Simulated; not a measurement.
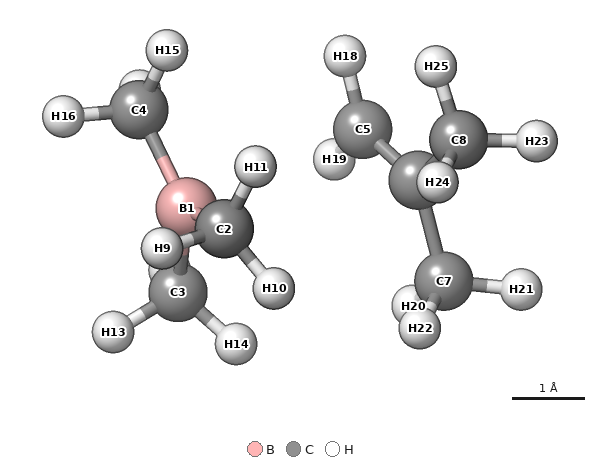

The structure (ball-and-stick view, seen at a tilt; atoms are numbered from 1 in the order of the input). Bond lengths as drawn: B–C 1.57 Å, C–C 1.33 to 1.49 Å and C–H 1.08 to 1.10 Å.

**Run report: C7H17B, single-point calculation**

The run: single-point calculation of C7H17B. Method and program: RKS PBE0-D4/def2-TZVPP.

The geometry is the reactant side of a reaction. The reaction was set up to form B1–C5 and C2–C6 and to break B1–C2 (atoms counted from 1 in the order of the input); sticks are drawn by distance alone. The geometry comes from this level: PBE0-D4/def2-TZVP.

### The program's output
```
Functional definition: PBE0
  name "PBE0"
  cite "Adamo & Barone, J. Chem. Phys. 110, 6158 (1999) doi:10.1063/1.478522"
  cite "Perdew, Burke & Ernzerhof, Phys. Rev. Lett. 77, 3865 (1996) doi:10.1103/PhysRevLett.77.3865"
  parent pbe
  parameter a = 0.25
  parameter kappa = 0.804
  parameter beta = 0.06672455060314922
  exchange = (1 - a)*pbe_x(kappa = kappa, mu = beta*pi^2/3) + a*exact_x
  correlation = pbe_c(beta = beta)
2432 factors; their error is unknown
mean field evaluation 1: about -8183.4307 eV, gradient 9.8e1 eV
mean field evaluation 2: about -8176.1296 eV, gradient 1.1e2 eV
mean field evaluation 4: about -8205.5246 eV, gradient 6.1e0 eV
mean field evaluation 8: about -8205.6067 eV, gradient 3.4e-1 eV
mean field evaluation 16: about -8205.5796 eV, gradient 4.1e-4 eV
mean field -8205.57963356 eV, -301.5494895918 hartree, gradient 3.9e-5 eV, S^2 0.000000; 0 other end points of the search recorded, 0 dependent functions left out
reference -8205.57967832 eV, -301.5494912365 hartree; 32, 32 occupied and 454, 454 virtual orbitals, 2432 factors
Total energy: -8206.07567874 eV, -301.5677189159 hartree
```

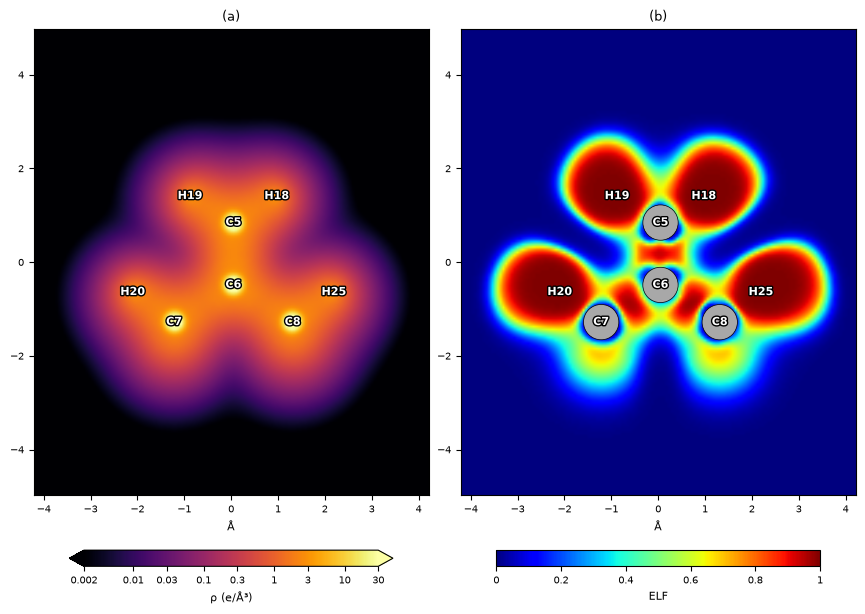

(a) total electron density; (b) ELF on the plane of atoms C5, C6 and C7. Grey discs, where drawn, cover atomic cores.

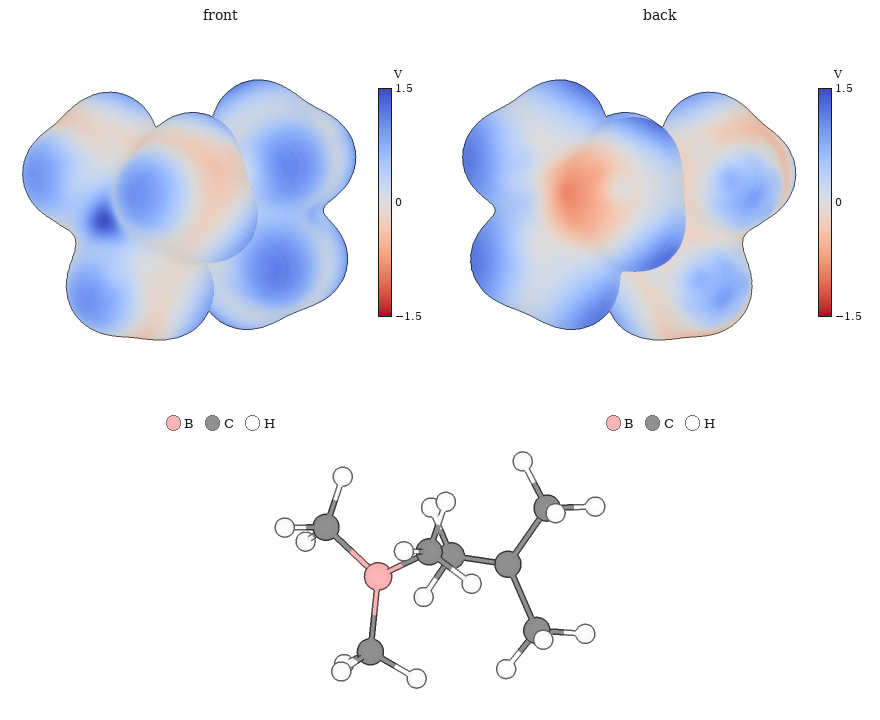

The electrostatic potential painted on the density surface at 0.004 e/bohr³, seen at a tilt and from behind; the colour scale runs from red (negative) to blue (positive). The bare structure is drawn below in the same view.

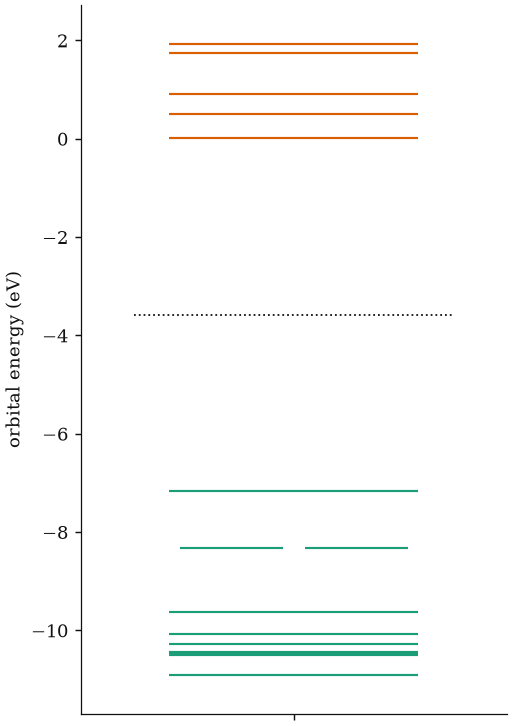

Orbital energies near the frontier; the dotted line parts filled from empty levels, and levels within 0.02 eV of each other stand side by side. Highest filled −7.17 eV, lowest empty 0.01 eV, 7.18 eV apart.

The run was set up as follows.

### Input
```yaml
crystal:
  periodic: [false, false, false]
  atoms:
    - {symbol: B, position_ang: [1.131656, -0.745067, -0.796676]}
    - {symbol: C, position_ang: [1.843270, -0.407679, 0.564374]}
    - {symbol: C, position_ang: [1.134374, 0.316427, -1.956705]}
    - {symbol: C, position_ang: [0.685167, -2.224575, -1.088291]}
    - {symbol: C, position_ang: [-1.786738, -0.205155, -0.137656]}
    - {symbol: C, position_ang: [-1.423286, 0.702962, 0.764859]}
    - {symbol: C, position_ang: [-1.149281, 2.124671, 0.395944]}
    - {symbol: C, position_ang: [-1.268245, 0.366313, 2.212432]}
    - {symbol: H, position_ang: [2.895034, -0.711116, 0.454229]}
    - {symbol: H, position_ang: [1.858516, 0.655732, 0.816025]}
    - {symbol: H, position_ang: [1.456562, -0.973881, 1.415111]}
    - {symbol: H, position_ang: [0.411054, 0.120610, -2.751579]}
    - {symbol: H, position_ang: [2.129496, 0.271330, -2.424288]}
    - {symbol: H, position_ang: [1.017343, 1.345945, -1.609457]}
    - {symbol: H, position_ang: [0.405497, -2.792502, -0.197885]}
    - {symbol: H, position_ang: [1.559874, -2.736679, -1.516908]}
    - {symbol: H, position_ang: [-0.108965, -2.310565, -1.833566]}
    - {symbol: H, position_ang: [-1.988946, -1.232135, 0.144226]}
    - {symbol: H, position_ang: [-1.907104, 0.053933, -1.183506]}
    - {symbol: H, position_ang: [-1.293875, 2.303561, -0.669688]}
    - {symbol: H, position_ang: [-1.804590, 2.801849, 0.953820]}
    - {symbol: H, position_ang: [-0.121935, 2.400348, 0.657414]}
    - {symbol: H, position_ang: [-1.956093, 0.961827, 2.822060]}
    - {symbol: H, position_ang: [-0.257274, 0.603067, 2.559089]}
    - {symbol: H, position_ang: [-1.461516, -0.689224, 2.406521]}
basis:
  gaussian: {orbitals: def2-TZVPP}
hamiltonian: {xc: pbe0, dispersion: d4}
output: {orbitals: {seedname: orbitals}}
```

Launched with:
```bash
dft run in.yaml --threads 4 --pin off --events-out ev --progress --plain --max-ram 66560MiB --backend cuda --devices 0, --max-vram 37GiB
```

### Key numbers

| quantity | value |
| --- | --- |
| outcome | converged |
| total energy | −8206.0757 eV |
| mean-field energy | −8205.5797 eV |
| dispersion energy | −0.4960 eV |
| SCF solution under orbital rotations | stable |
| HOMO | −7.17 eV |
| LUMO | 0.01 eV |
| hardware | 4 CPU threads and a GPU, shared host |
| wall time | 7.5 s (CPU time 6.8 s) |
| peak memory | 1.2 GiB |

Hardware: one NVIDIA H100 GPU, with 4 threads of AMD EPYC 7R13. The machine and GPU were shared, and the program was a development build.
